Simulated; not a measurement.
# C₂H₂N₂: inputs that go wrong

Aim: try 3 inputs for C₂H₂N₂ as typed, read how each ends, and find what has to change.

Computed with an electronic-structure code, Gaussian basis. Level: the settings change from run to run.

**1. The relaxed structure**

An earlier PBE0-D4 in a triple-zeta def2 set relaxation fixed the geometry.

SMILES `C=NC#N`, 6 atoms, charge 0, spin multiplicity 1.

Atoms are counted from 1 here; the program's logs count them from 0.

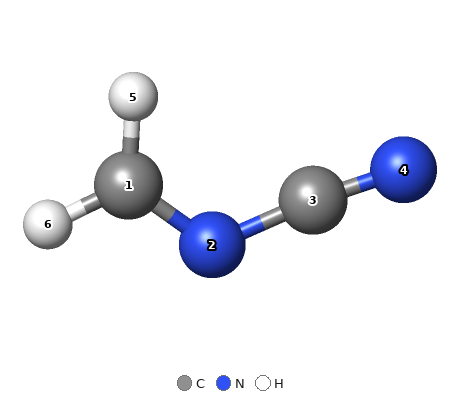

The structure; carbon grey, nitrogen blue, hydrogen white; atoms are numbered from 1 in the order of the file.

Coordinates:

```xyz
6
C2H2N2
C    -0.38081    0.83441   -0.19357
N    -0.55253   -0.42310   -0.19686
C     0.42630   -1.23384    0.20842
N     1.20749   -2.01868    0.53886
H     0.54442    1.31676    0.12823
H    -1.20277    1.46045   -0.53128
```

**2. Input 1**

The input, in.yaml:

```yaml
crystal:
  periodic: [false, false, false]
  atoms:
    - {symbol: C, position_ang: [-0.228485, 0.500644, -0.116143]}
    - {symbol: N, position_ang: [-0.331518, -0.296171, -0.118115]}
    - {symbol: C, position_ang: [0.255780, -0.863689, 0.145894]}
    - {symbol: N, position_ang: [0.724491, -1.413074, 0.377202]}
    - {symbol: H, position_ang: [0.326652, 0.790057, 0.076937]}
    - {symbol: H, position_ang: [-0.841936, 0.876270, -0.318767]}
basis:
  gaussian: {orbitals: aug-cc-pVDZ, nuclear_model: gaussian, point_charges: [{charge: 0.50, position_ang: [5.576, 0.993, 0.648]}]}
hamiltonian: {xc: {name: RPBE}, dispersion: d4}
accuracy: high
output: {forces: true}
```

Run with:

```sh
dft run in.yaml --threads 2 --pin off --events-out ev --progress --plain --max-ram 4352MiB
```

The program printed:

```text
Functional definition: RPBE
  name "RPBE"
  cite "Hammer, Hansen & Nørskov, Phys. Rev. B 59, 7413 (1999) doi:10.1103/PhysRevB.59.7413"
  cite "Perdew, Burke & Ernzerhof, Phys. Rev. Lett. 77, 3865 (1996) doi:10.1103/PhysRevLett.77.3865"
  parameter kappa = 0.804
  parameter beta = 0.06672455060314922
  exchange = rpbe_x(kappa = kappa, mu = beta*pi^2/3)
  correlation = pbe_c(beta = beta)
1907 factors; integrals over basis functions are off by at most 2.7e-9 eV
mean field evaluation 1: about -4970.7594 eV, gradient 1.2e2 eV
mean field evaluation 2: about -4869.7238 eV, gradient 2.3e2 eV
mean field evaluation 4: about -4998.8585 eV, gradient 2.0e1 eV
mean field evaluation 8: about -4999.6531 eV, gradient 1.3e-1 eV
mean field evaluation 16: about -4999.6529 eV, gradient 2.2e-5 eV
mean field -4999.65288404 eV, -183.7338546019 hartree, gradient 7.0e-9 eV, S^2 0.000000; 0 other end points of the search recorded, 0 dependent functions left out
the calculation of the forces begins
reference -4999.65288793 eV, -183.7338547449 hartree; 14, 14 occupied and 96, 96 virtual orbitals, 1907 factors
Total energy: -5000.08514173 eV, -183.7497397793 hartree
Atom 0 at    -0.228485     0.500644    -0.116143 Å, force   -11.446849   123.973353   -11.276189 eV/Å
Atom 1 at    -0.331518    -0.296171    -0.118115 Å, force   -97.326492   -85.452062   -35.211532 eV/Å
Atom 2 at     0.255780    -0.863689     0.145894 Å, force   -44.611696    54.067849   -24.619501 eV/Å
Atom 3 at     0.724491    -1.413074     0.377202 Å, force   127.792227  -145.819791    62.508224 eV/Å
Atom 4 at     0.326652     0.790057     0.076937 Å, force    53.236158    30.580726    18.283212 eV/Å
Atom 5 at    -0.841936     0.876270    -0.318767 Å, force   -27.637314    22.685070    -9.693091 eV/Å
Dipole moment:    -0.379077     0.574888    -0.181641 e Å
```

It took 4.6 s on 2 threads of Arm Neoverse V2, shared host; peak memory 0.27 GiB.

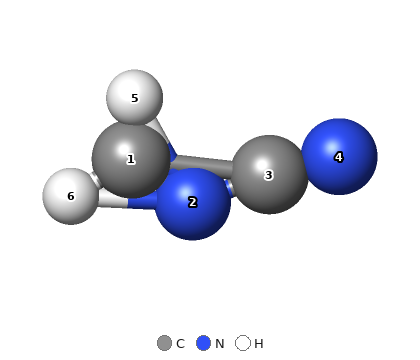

The geometry of this input.

**Diagnosis.** It ended without an error, which proves nothing about the input. The geometry is squeezed well below its size. The shortest distance is 0.66 Å (C1–H5), against 1.09 Å in the relaxed molecule. Its energy is no property of the relaxed molecule. Cure: use the relaxed coordinates, and remove the point charge.

**3. Input 2**

The input, in.yaml:

```yaml
crystal:
  periodic: [false, false, false]
  atoms:
    - {symbol: C, position_ang: [-0.380809, 0.834407, -0.193571]}
    - {symbol: N, position_ang: [-0.552531, -0.423101, -0.196859]}
    - {symbol: C, position_ang: [0.426300, -1.233841, 0.208420]}
    - {symbol: N, position_ang: [1.207486, -2.018677, 0.538860]}
    - {symbol: H, position_ang: [0.544420, 1.316762, 0.128228]}
    - {symbol: H, position_ang: [-1.202766, 1.460450, -0.531278]}
basis:
  gaussian: {orbitals: def2-TZVPD}
magnetization: {spin_polarized: true, initial_magnetization: 1}
hamiltonian: {xc: {name: wB97X}}
output: {forces: true}
```

Launched as before.

The program printed:

```text
Error: a molecule whose nuclei and cores have a total charge of 28 cannot have a net charge of 0 together with 1 unpaired electrons
```

Run time: 0.05 s. Hardware: 2 threads of Arm Neoverse V2, shared host.

What is wrong: The program refused the input. The number of unpaired electrons doesn't fit the electron count. To mend it, make charge and initial_magnetization agree: an even electron count takes an even number of unpaired electrons.

**4. Input 3**

The input, in.yaml:

```yaml
crystal:
  periodic: [false, false, false]
  atoms:
    - {symbol: C, position_ang: [-0.347903, 0.818055, -0.195734]}
    - {symbol: N, position_ang: [-0.541769, -0.386105, -0.213148]}
    - {symbol: C, position_ang: [0.381410, -1.215450, 0.201201]}
    - {symbol: N, position_ang: [1.233011, -1.990474, 0.511911]}
    - {symbol: H, position_ang: [0.584121, 1.317396, 0.145057]}
    - {symbol: H, position_ang: [-1.197167, 1.450333, -0.488077]}
basis:
  gaussian: {orbitals: def2-SVPD, final_grid: {core_spheres: 1, valence_spheres: 1, degree: 5}}
hamiltonian: {xc: {name: PBE}}
accuracy: high
scf: {lower_state_search: full}
output: {forces: true}
```

The command is unchanged.

The program printed:

```text
Functional definition: PBE
  name "PBE"
  cite "Perdew, Burke & Ernzerhof, Phys. Rev. Lett. 77, 3865 (1996) doi:10.1103/PhysRevLett.77.3865"
  parent pbe
  parameter kappa = 0.804
  parameter beta = 0.06672455060314922
  exchange = pbe_x(kappa = kappa, mu = beta*pi^2/3)
  correlation = pbe_c(beta = beta)
1968 factors; integrals over basis functions are off by at most 3.3e-9 eV
mean field evaluation 1: about -5068.9771 eV, gradient 5.2e1 eV
mean field evaluation 2: about -5054.1621 eV, gradient 4.4e1 eV
mean field evaluation 4: about -5057.4937 eV, gradient 3.3e1 eV
mean field evaluation 8: about -5059.9567 eV, gradient 5.2e-1 eV
mean field evaluation 16: about -5059.9576 eV, gradient 1.9e-5 eV
mean field -5059.95758223 eV, -185.9500113846 hartree, gradient 5.8e-8 eV, S^2 0.000000; 0 other end points of the search recorded, 0 dependent functions left out
the calculation of the forces begins
reference -5059.95760251 eV, -185.9500121299 hartree; 14, 14 occupied and 82, 82 virtual orbitals, 1968 factors
Total energy: -5059.95760251 eV, -185.9500121299 hartree
Atom 0 at    -0.347903     0.818055    -0.195734 Å, force    -6.463952   -21.106206    -1.203357 eV/Å
Atom 1 at    -0.541769    -0.386105    -0.213148 Å, force    17.499924    12.233260     6.596423 eV/Å
Atom 2 at     0.381410    -1.215450     0.201201 Å, force     7.439845    -7.547924     1.323281 eV/Å
Atom 3 at     1.233011    -1.990474     0.511911 Å, force   -20.774053    19.084133    -7.443585 eV/Å
Atom 4 at     0.584121     1.317396     0.145057 Å, force    -0.984657    -0.465334    -0.364082 eV/Å
Atom 5 at    -1.197167     1.450333    -0.488077 Å, force     3.282892    -2.197929     1.091320 eV/Å
Dipole moment:    -0.283956     0.725777    -0.124297 e Å
```

Wall time 1.9 s (2 threads of Arm Neoverse V2, shared host).

**Diagnosis.** It ended without an error, which proves nothing about the input. The integration grid is far too coarse. Its coordinates are also moved off the relaxed structure. Its energy carries the error of the grid. Cure: drop final_grid and take the default grid.

**5. Summary**

| input | level | ended | cause | time |
| --- | --- | --- | --- | --- |
| 1 | RPBE/aug-cc-pVDZ | converged | the geometry is squeezed well below its size | 4.6 s |
| 2 | wB97X/def2-TZVPD | refused | the number of unpaired electrons doesn't fit the electron count | 0.05 s |
| 3 | PBE/def2-SVPD | converged | the integration grid is far too coarse | 1.9 s |

2 converged, 1 refused. A refusal costs next to no computing time. The dangerous case is the input that converges on a wrong geometry, charge, spin, basis or grid: often only a look at the input shows it.
